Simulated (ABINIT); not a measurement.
# Quasiparticle gap of BaO (Fm-3m) in ABINIT, part 2 of 3

How does a plane-wave GW calculation on BaO (Fm-3m) run from the first input to the gap?

ABINIT 10.8.3; PBE and many-body steps on it, plane waves. Known limits of the many-body steps: not at the basis limit; screening head approximate; coarse k mesh.

So far. Step 2 (Ground state): The gap is direct, at (0.500, 0.500, 0.000).

The database entry behind the starting cell differs from later determinations by our own check (about 0.7 % short), so it need not match the best structure at ambient conditions.

## 3. Bands along the symmetry lines

Level of this step: DFT, PBE with spin-orbit coupling, plane waves, norm-conserving pseudopotentials (ABINIT).

The cheap functional maps the bands first; the places of the edges decide which points the dearer methods must see.

The input, run.abi:

```
acell 3*1.0 Angstrom
rprim 
  -0.000000000000 2.750000000000 2.750000000000
  2.750000000000 -0.000000000000 2.750000000000
  2.750000000000 2.750000000000 -0.000000000000
ntypat 2
znucl 56 8
natom 2
typat 1 2
xred 
  0.000000000000 0.000000000000 0.000000000000
  0.500000000000 0.500000000000 0.500000000000
pp_dirpath "pseudos"
pseudos "Ba.upf, O.upf"
ecut 36
nspinor 2
iscf -2
irdden 1
kptopt 0
nkpt 26
kpt 
  0.00000000 0.00000000 0.00000000
  0.12500000 0.00000000 0.12500000
  0.25000000 0.00000000 0.25000000
  0.37500000 0.00000000 0.37500000
  0.50000000 0.00000000 0.50000000
  0.53125000 0.06250000 0.53125000
  0.56250000 0.12500000 0.56250000
  0.59375000 0.18750000 0.59375000
  0.62500000 0.25000000 0.62500000
  0.37500000 0.37500000 0.75000000
  0.28125000 0.28125000 0.56250000
  0.18750000 0.18750000 0.37500000
  0.09375000 0.09375000 0.18750000
  0.00000000 0.00000000 0.00000000
  0.12500000 0.12500000 0.12500000
  0.25000000 0.25000000 0.25000000
  0.37500000 0.37500000 0.37500000
  0.50000000 0.50000000 0.50000000
  0.50000000 0.43750000 0.56250000
  0.50000000 0.37500000 0.62500000
  0.50000000 0.31250000 0.68750000
  0.50000000 0.25000000 0.75000000
  0.50000000 0.18750000 0.68750000
  0.50000000 0.12500000 0.62500000
  0.50000000 0.06250000 0.56250000
  0.50000000 0.00000000 0.50000000
istwfk *1
nband 32
nbdbuf 6
tolwfr 1e-08
nstep 40
prtwf 0
prtvol 0
indata_prefix "in"
outdata_prefix "out"
tmpdata_prefix "tmp"
```

Started as:

```
OMP_NUM_THREADS=1 mpirun -n 4 abinit run.abi > log
```

Numbers of over 12 decimals in the logs are rounded to 6 here.

The log of the run:

```text
.Version 10.8.3 of ABINIT. v10.8.2 released Aug 2026.

 Symmetries : space group Fm -3 m (#225); Bravais cF (face-center cubic)
[... echo of the input left out ...]
== DATASET  1 ==================================================================
-   mpi_nproc: 4, omp_nthreads: 1 (-1 if OMP is not activated)

--- !DatasetInfo
iteration_state: {dtset: 1, }
dimensions: {natom: 2, nkpt: 26, mband: 32, nsppol: 1, nspinor: 2, nspden: 1, mpw: 2922, }
cutoff_energies: {ecut:  36.0, pawecutdg:  -1.0, }
electrons: {nelect:   1.60000000E+01, charge:   0.00000000E+00, occopt:   1.00000000E+00, tsmear:   1.00000000E-02, }

 Real(R)+Recip(G) space primitive vectors, cartesian coordinates (Bohr,Bohr^-1):
 R(1)=  0.0000000  5.1967468  5.1967468  G(1)= -0.0962140  0.0962140  0.0962140
 R(2)=  5.1967468  0.0000000  5.1967468  G(2)=  0.0962140 -0.0962140  0.0962140
 R(3)=  5.1967468  5.1967468  0.0000000  G(3)=  0.0962140  0.0962140 -0.0962140
 Unit cell volume ucvol=  2.8068854E+02 bohr^3
 Angles (23,13,12)=  6.00000000E+01  6.00000000E+01  6.00000000E+01 degrees

 getcut: wavevector=  0.0000  0.0000  0.0000  ngfft=  40  40  40
         ecut(hartree)=     36.000   => boxcut(ratio)=   2.01510

--- Pseudopotential description ------------------------------------------------
- Ba Generated using ONCVPSP code by D. R. Hamann
- 56.00000  10.00000  180419                  znucl, zion, pspdat
12 -101130 2 -1 1958                          pspcod,pspxc,lmax,lloc,mmax
     nproj     2     4     4     0
     spin-orbit psp
        nprojso     4     4     0
  pspatm : epsatm=   26.75230557
         --- l  ekb(1:nproj) -->
             0    0.672617    6.665807
             1    4.978102    0.415169    0.012799    0.000491
             2    2.533363    0.416634    0.001442    0.000020
  spin-orbit 1   -0.421689    0.288442    0.063418   -0.006729
  spin-orbit 2    0.049983   -0.043624    0.011004   -0.000570
 pspatm: atomic psp has been read  and splines computed

- O Generated using ONCVPSP code by D. R. Hamann
-  8.00000   6.00000  180423                  znucl, zion, pspdat
12 -101130 2 -1 936                           pspcod,pspxc,lmax,lloc,mmax
     nproj     2     2     2     0
     spin-orbit psp
        nprojso     2     2     0
  pspatm : epsatm=    6.19737341
         --- l  ekb(1:nproj) -->
             0    0.824010    6.056726
             1   -4.717007   -1.149225
[...]
spin-orbit 1    0.006511    0.001986
  spin-orbit 2   -0.000439    0.000281
 pspatm: atomic psp has been read  and splines computed

--------------------------------------------------------------------------------

================================================================================
 prteigrs : about to open file out_EIG
 Non-SCF case, kpt    1 (  0.00000  0.00000  0.00000), residuals and eigenvalues=
  2.35E-09  7.95E-09  1.33E-09  5.12E-09  1.12E-09  4.70E-09  2.64E-09  4.25E-09
[...]
Non-SCF case, kpt    2 (  0.12500  0.00000  0.12500), residuals and eigenvalues=
[...]
8.6308E-01  8.6413E-01
 Non-SCF case, kpt    3 (  0.25000  0.00000  0.25000), residuals and eigenvalues=
[...]
8.3222E-01  8.3375E-01
[...]
Non-SCF case, kpt   25 (  0.50000  0.06250  0.56250), residuals and eigenvalues=
[...]
7.3164E-01  7.3217E-01
 Non-SCF case, kpt   26 (  0.50000  0.00000  0.50000), residuals and eigenvalues=
[...]
4.3602E-01  4.3602E-01  5.4377E-01  5.4377E-01  5.5742E-01  5.5742E-01
  5.7379E-01  5.7379E-01  5.7836E-01  5.7836E-01  7.1459E-01  7.1510E-01
  7.3090E-01  7.3825E-01

--- !ResultsGS
iteration_state: {dtset: 1, }
comment   : Summary of ground state results
lattice_vectors:
- [ -0.0000000,   5.1967468,   5.1967468, ]
- [  5.1967468,  -0.0000000,   5.1967468, ]
- [  5.1967468,   5.1967468,  -0.0000000, ]
lattice_lengths: [   7.34931,    7.34931,    7.34931, ]
lattice_angles: [ 60.000,  60.000,  60.000, ] # degrees, (23, 13, 12)
lattice_volume:   2.8068854E+02
convergence: {deltae:  0.000E+00, res2:  0.000E+00, residm:  9.986E-09, diffor:  0.000E+00, }
etotal    :  -4.47433665E+01
entropy   :   0.00000000E+00
fermie    :   2.14119996E-01
cartesian_stress_tensor: null
pressure_GPa: null
xred      :
- [  0.0000E+00,   0.0000E+00,   0.0000E+00, Ba]
- [  5.0000E-01,   5.0000E-01,   5.0000E-01,  O]
cartesian_forces: null
force_length_stats: {min: null, max: null, mean: null, }

 Integrated electronic density in atomic spheres:
 ------------------------------------------------
 Atom  Sphere_radius  Integrated_density
[...]
================================================================================

 ----iterations are completed or convergence reached----

 Mean square residual over all n,k,spin=   43.193E-10; max=  99.862E-10
 reduced coordinates (array xred) for    2 atoms
       0.000000000000      0.000000000000      0.000000000000
       0.500000000000      0.500000000000      0.500000000000

 cartesian coordinates (angstrom) at end:
    1      0.000000     0.000000     0.000000
    2      2.750000     2.750000     2.750000
 length scales=  1.889726125908  1.889726125908  1.889726125908 bohr
              =  1.000000000000  1.000000000000  1.000000000000 angstroms
 prteigrs : about to open file out_EIG
 Eigenvalues (hartree) for nkpt=  26  k points:
 kpt#   1, nband= 32, wtk=  1.00000, kpt=  0.0000  0.0000  0.0000 (reduced coord)
[...]
kpt#   2, nband= 32, wtk=  1.00000, kpt=  0.1250  0.0000  0.1250 (reduced coord)
[...]
kpt#   3, nband= 32, wtk=  1.00000, kpt=  0.2500  0.0000  0.2500 (reduced coord)
[...]
kpt#  25, nband= 32, wtk=  1.00000, kpt=  0.5000  0.0625  0.5625 (reduced coord)
[...]
kpt#  26, nband= 32, wtk=  1.00000, kpt=  0.5000  0.0000  0.5000 (reduced coord)
[...]
0.28350    0.28350    0.43602    0.43602    0.54377    0.54377    0.55742    0.55742
   0.57379    0.57379    0.57836    0.57836    0.71459    0.71510    0.73090    0.73825

== END DATASET(S) ==============================================================
================================================================================

 -outvars: echo values of variables after computation  --------
            nband          32
             nkpt          26
          spgroup         225
 [... the other variables as echoed above ...]

 Calculation completed.
```

It took 21 s on 4 MPI ranks of Arm Neoverse V2, shared host; peak memory 0.33 GiB; 85 s of CPU time.

Numbers from this step:

* gap: 1.888 eV
* k of the valence top: 0.5, 0, 0.5
* k of the conduction bottom: 0.5, 0, 0.5
* least direct gap: 1.888 eV

The gap is 1.888 eV, as in the run before at this level.

The electronic bands at the labelled points (eV, zero at the top of the highest filled band; v1 is the highest filled band, c1 the lowest empty one):

| point | v4 | v3 | v2 | v1 | c1 | c2 | c3 | c4 |
| --- | --- | --- | --- | --- | --- | --- | --- | --- |
| Γ | -0.45 | -0.45 | -0.45 | -0.45 | 3.61 | 3.61 | 4.62 | 4.62 |
| X | -0.18 | -0.18 | 0.00 | 0.00 | 1.89 | 1.89 | 6.04 | 6.04 |
| U | -0.85 | -0.85 | -0.19 | -0.19 | 3.35 | 3.35 | 6.54 | 6.54 |
| jump to K | -0.85 | -0.85 | -0.19 | -0.19 | 3.35 | 3.35 | 6.54 | 6.54 |
| Γ | -0.45 | -0.45 | -0.45 | -0.45 | 3.61 | 3.61 | 4.62 | 4.62 |
| L | -1.62 | -1.62 | -1.61 | -1.61 | 4.91 | 4.91 | 7.13 | 7.13 |
| W | -0.38 | -0.38 | -0.17 | -0.17 | 4.54 | 4.54 | 4.55 | 4.55 |
| X | -0.18 | -0.18 | 0.00 | 0.00 | 1.89 | 1.89 | 6.04 | 6.04 |

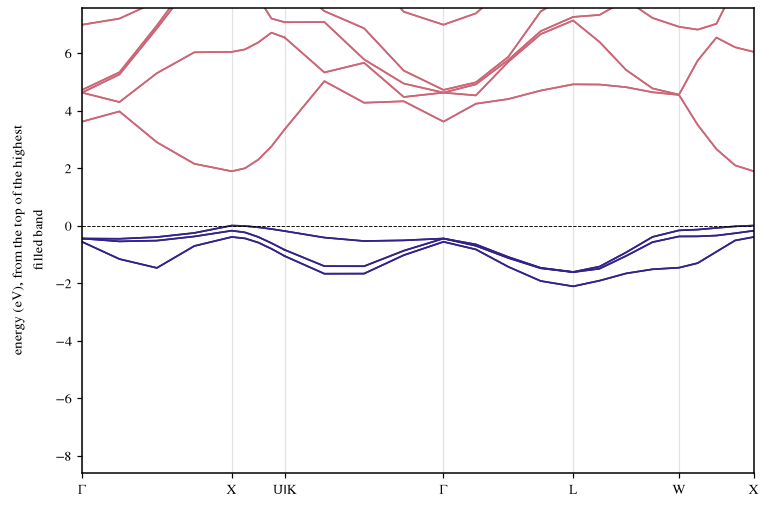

Electronic bands along the path; lines of filled and empty bands in two colours.

## 4. Empty states on the mesh, 4×4×4 mesh, 192 bands

The sums over transitions need many empty states on a uniform mesh; this step solves for them.

The input, run.abi:

```
acell 3*1.0 Angstrom
rprim 
  -0.000000000000 2.750000000000 2.750000000000
  2.750000000000 -0.000000000000 2.750000000000
  2.750000000000 2.750000000000 -0.000000000000
ntypat 2
znucl 56 8
natom 2
typat 1 2
xred 
  0.000000000000 0.000000000000 0.000000000000
  0.500000000000 0.500000000000 0.500000000000
pp_dirpath "pseudos"
pseudos "Ba.upf, O.upf"
ecut 36
nspinor 2
ngkpt 4 4 4
nshiftk 1
shiftk 0 0 0
kptopt 1
chksymbreak 0
iscf -2
irdden 1
istwfk *1
nband 192
nbdbuf 16
tolwfr 1e-09
nstep 60
prtvol 0
indata_prefix "in"
outdata_prefix "out"
tmpdata_prefix "tmp"
```

The log of the run:

```text
.Version 10.8.3 of ABINIT. v10.8.2 released Aug 2026.

 Symmetries : space group Fm -3 m (#225); Bravais cF (face-center cubic)
[... echo of the input left out ...]
== DATASET  1 ==================================================================
-   mpi_nproc: 4, omp_nthreads: 1 (-1 if OMP is not activated)

--- !DatasetInfo
iteration_state: {dtset: 1, }
dimensions: {natom: 2, nkpt: 8, mband: 192, nsppol: 1, nspinor: 2, nspden: 1, mpw: 2914, }
cutoff_energies: {ecut:  36.0, pawecutdg:  -1.0, }
electrons: {nelect:   1.60000000E+01, charge:   0.00000000E+00, occopt:   1.00000000E+00, tsmear:   1.00000000E-02, }

 Real(R)+Recip(G) space primitive vectors, cartesian coordinates (Bohr,Bohr^-1):
 R(1)=  0.0000000  5.1967468  5.1967468  G(1)= -0.0962140  0.0962140  0.0962140
 R(2)=  5.1967468  0.0000000  5.1967468  G(2)=  0.0962140 -0.0962140  0.0962140
 R(3)=  5.1967468  5.1967468  0.0000000  G(3)=  0.0962140  0.0962140 -0.0962140
 Unit cell volume ucvol=  2.8068854E+02 bohr^3
 Angles (23,13,12)=  6.00000000E+01  6.00000000E+01  6.00000000E+01 degrees

 getcut: wavevector=  0.0000  0.0000  0.0000  ngfft=  40  40  40
         ecut(hartree)=     36.000   => boxcut(ratio)=   2.01510

--- Pseudopotential description ------------------------------------------------
- Ba Generated using ONCVPSP code by D. R. Hamann
- 56.00000  10.00000  180419                  znucl, zion, pspdat
12 -101130 2 -1 1958                          pspcod,pspxc,lmax,lloc,mmax
     nproj     2     4     4     0
     spin-orbit psp
        nprojso     4     4     0
  pspatm : epsatm=   26.75230557
         --- l  ekb(1:nproj) -->
             0    0.672617    6.665807
             1    4.978102    0.415169    0.012799    0.000491
             2    2.533363    0.416634    0.001442    0.000020
  spin-orbit 1   -0.421689    0.288442    0.063418   -0.006729
  spin-orbit 2    0.049983   -0.043624    0.011004   -0.000570
 pspatm: atomic psp has been read  and splines computed

- O Generated using ONCVPSP code by D. R. Hamann
-  8.00000   6.00000  180423                  znucl, zion, pspdat
12 -101130 2 -1 936                           pspcod,pspxc,lmax,lloc,mmax
     nproj     2     2     2     0
     spin-orbit psp
        nprojso     2     2     0
  pspatm : epsatm=    6.19737341
         --- l  ekb(1:nproj) -->
             0    0.824010    6.056726
             1   -4.717007   -1.149225
[...]
spin-orbit 1    0.006511    0.001986
  spin-orbit 2   -0.000439    0.000281
 pspatm: atomic psp has been read  and splines computed

--------------------------------------------------------------------------------

================================================================================
 prteigrs : about to open file out_EIG
 Non-SCF case, kpt    1 (  0.00000  0.00000  0.00000), residuals and eigenvalues=
  1.12E-10  6.17E-10  2.40E-10  3.09E-10  2.06E-10  4.24E-10  1.73E-10  3.02E-10
  2.22E-10  5.01E-10  4.10E-10  4.65E-10  1.21E-10  3.34E-10  3.20E-10  4.44E-10
  1.34E-10  2.59E-10  8.14E-11  1.54E-10  8.92E-11  1.50E-10  1.29E-10  1.76E-10
[...]
-7.3817E-01 -7.3817E-01 -3.4023E-01 -3.4023E-01 -2.2233E-01 -2.2233E-01
 -1.4407E-01 -1.4407E-01 -1.4407E-01 -1.4407E-01  1.9336E-01  1.9336E-01
  1.9754E-01  1.9754E-01  1.9754E-01  1.9754E-01  3.4690E-01  3.4690E-01
[...]
3.3749E+00  3.3753E+00  3.3758E+00  3.3774E+00  3.3790E+00  3.3794E+00
  3.3796E+00  3.3797E+00  3.3801E+00  3.3802E+00  3.3804E+00  3.3807E+00
 prteigrs : prtvol=0 or 1, do not print more k-points.

--- !ResultsGS
iteration_state: {dtset: 1, }
comment   : Summary of ground state results
lattice_vectors:
- [ -0.0000000,   5.1967468,   5.1967468, ]
- [  5.1967468,  -0.0000000,   5.1967468, ]
- [  5.1967468,   5.1967468,  -0.0000000, ]
lattice_lengths: [   7.34931,    7.34931,    7.34931, ]
lattice_angles: [ 60.000,  60.000,  60.000, ] # degrees, (23, 13, 12)
lattice_volume:   2.8068854E+02
convergence: {deltae:  0.000E+00, res2:  0.000E+00, residm:  9.985E-10, diffor:  0.000E+00, }
etotal    :  -4.47433665E+01
entropy   :   0.00000000E+00
fermie    :   2.14119996E-01
cartesian_stress_tensor: null
pressure_GPa: null
xred      :
- [  0.0000E+00,   0.0000E+00,   0.0000E+00, Ba]
- [  5.0000E-01,   5.0000E-01,   5.0000E-01,  O]
cartesian_forces: null
force_length_stats: {min: null, max: null, mean: null, }

 Integrated electronic density in atomic spheres:
 ------------------------------------------------
 Atom  Sphere_radius  Integrated_density
[...]
================================================================================

 ----iterations are completed or convergence reached----

 Mean square residual over all n,k,spin=   37.331E-11; max=  99.855E-11
 reduced coordinates (array xred) for    2 atoms
       0.000000000000      0.000000000000      0.000000000000
       0.500000000000      0.500000000000      0.500000000000

 cartesian coordinates (angstrom) at end:
    1      0.000000     0.000000     0.000000
    2      2.750000     2.750000     2.750000
 length scales=  1.889726125908  1.889726125908  1.889726125908 bohr
              =  1.000000000000  1.000000000000  1.000000000000 angstroms
 prteigrs : about to open file out_EIG
 Eigenvalues (hartree) for nkpt=   8  k points:
 kpt#   1, nband=192, wtk=  0.01563, kpt=  0.0000  0.0000  0.0000 (reduced coord)
[...]
3.27887    3.27887    3.32670    3.32670    3.37492    3.37535    3.37583    3.37736
   3.37904    3.37936    3.37956    3.37971    3.38011    3.38023    3.38037    3.38067
 prteigrs : prtvol=0 or 1, do not print more k-points.

== END DATASET(S) ==============================================================
================================================================================

 -outvars: echo values of variables after computation  --------
            nband         192
             nkpt           8
          spgroup         225
 [... the other variables as echoed above ...]

 Calculation completed.
```

It took 86 s on 4 MPI ranks; peak memory 0.45 GiB; 5.7 min of CPU time.

This step gave:

| Property | Result |
| --- | --- |
| gap | 1.888 eV |
| k of the valence top | 0.5, 0.5, 0 |
| k of the conduction bottom | 0.5, 0.5, 0 |
| least direct gap | 1.888 eV |
| k points computed | 8 |
| lowest point of the top converged band, above the valence top | 78.1636 eV |

On this mesh the gap is 1.888 eV.

## 5. Screening, 4×4×4 mesh, 176 bands, screening to 149.7 eV

The RPA dielectric matrix is built and inverted for each q.

This step: RPA screening on PBE with spin-orbit coupling, plane waves, norm-conserving pseudopotentials.

Changes to run.abi since step 4:

```diff
@@ -21,10 +21,11 @@
 chksymbreak 0
-iscf -2
-irdden 1
 istwfk *1
-nband 192
-nbdbuf 16
-tolwfr 1e-09
-nstep 60
-prtvol 0
+occopt 1
+irdwfk 1
+optdriver 3
+nband 176
+ecuteps 5.5
+inclvkb 0
+awtr 1
+symchi 1
 indata_prefix "in"
```

The log of the run:

```text
.Version 10.8.3 of ABINIT. v10.8.2 released Aug 2026.

 Symmetries : space group Fm -3 m (#225); Bravais cF (face-center cubic)
[... echo of the input left out ...]
== DATASET  1 ==================================================================
-   mpi_nproc: 4, omp_nthreads: 1 (-1 if OMP is not activated)

--- !DatasetInfo
iteration_state: {dtset: 1, }
dimensions: {natom: 2, nkpt: 8, mband: 176, nsppol: 1, nspinor: 2, nspden: 1, mpw: 2914, }
cutoff_energies: {ecut:  36.0, pawecutdg:  -1.0, }
electrons: {nelect:   1.60000000E+01, charge:   0.00000000E+00, occopt:   1.00000000E+00, tsmear:   1.00000000E-02, }

 SCREENING: Calculation of the susceptibility and dielectric matrices

 Based on a program developped by R.W. Godby, V. Olevano, G. Onida, and L. Reining.
 Incorporated in ABINIT by V. Olevano, G.-M. Rignanese, and M. Torrent.
.Using double precision arithmetic ; gwpc =  8

[... cell and pseudopotentials left out ...]
--------------------------------------------------------------------------------

 ==== K-mesh for the wavefunctions ====
 Number of points in the irreducible wedge :     8
[... list of points left out ...]
 Together with 48 symmetry operations and time-reversal symmetry
 yields    64 points in the full Brillouin Zone.

 ==== Q-mesh for the screening function ====
 Number of points in the irreducible wedge :     8
[... list of points left out ...]
 Together with 48 symmetry operations and time-reversal symmetry
 yields    64 points in the full Brillouin Zone.

 setmesh: FFT mesh size selected  =    27x   27x   27
          total number of points  =        19683

 vcoul_init : cutoff-mode = AUXILIARY_FUNCTION
 q-points for optical limit:   1
     1)      0.000010    0.000020    0.000030

- screening: taking advantage of time-reversal symmetry
- Maximum band index for partially occupied states nbvw = 16
- Remaining bands to be divided among processors   nbcw = 160
- Number of bands treated by each node ~40

 Number of electrons calculated from density =   16.0000; Expected =   16.0000
 average of density, n =  0.057003
 r_s =    1.6119
 omega_plasma =   23.0305 [eV]

 calculating chi0 at frequencies [eV] :
  1    0.000000E+00    0.000000E+00
  2    0.000000E+00    2.303049E+01

--------------------------------------------------------------------------------
  q-point number  1        q = ( 0.000000, 0.000000, 0.000000) [r.l.u.]
--------------------------------------------------------------------------------
[... chi0 elements left out ...]
 For q-point:  0.000010 0.000020 0.000030
  dielectric constant =   4.6029
  dielectric constant without local fields =   5.0829

  Average fulfillment of the sum rule on Im[epsilon] for q-point    1 :     78.69  [%]
[... wings left out ...]
  q-point number  2        q = ( 0.250000, 0.000000, 0.000000) [r.l.u.]
--------------------------------------------------------------------------------
[... chi0 elements left out ...]
  Average fulfillment of the sum rule on Im[epsilon] for q-point    2 :     91.61  [%]

 [... 6 further q-points ...]
```

Wall time 83 s (4 MPI ranks); peak memory 1.6 GiB; 5.6 min of CPU time.

This step gave:

```
ε∞ with local fields, on this mesh, along the program's q direction : 4.603
the same without local fields                                       : 5.083
plasma frequency                                                    : 23.03 eV
plane waves in the screening matrix                                 : 169
```

Local fields lower ε∞ by 9 %. On a Γ-centred mesh this coarse the value itself is usually too large, while a short band sum pulls it down.

[end of part 2 of 3]

[Paths, hosts, dates, memory and timing lines, banners, echoed tables and standing remarks are left out of the program output.]

[Logs are printed without paths, hosts, clocks, repeated set-up lines and the standing remarks that a program may print on its own settings, such as how far it seeks lower states.]

[Runs of the session that timed out or met a known fault of the program may be left out.]

[Hosts, paths, dates, database ids (printed as entryN), source tags and the programs' standing remarks are cut or masked in the printed files.]

[G0W0 gaps are taken among the corrected bands and points alone; a level outside them can change the order at an edge.]

[Where the unnamed code stands beside ABINIT at settings called matched, ABINIT's density can come from a denser mesh and the files from another edition; pairs whose starting gaps differed by over 0.03 eV were left out, so agreement reads better than it is.]
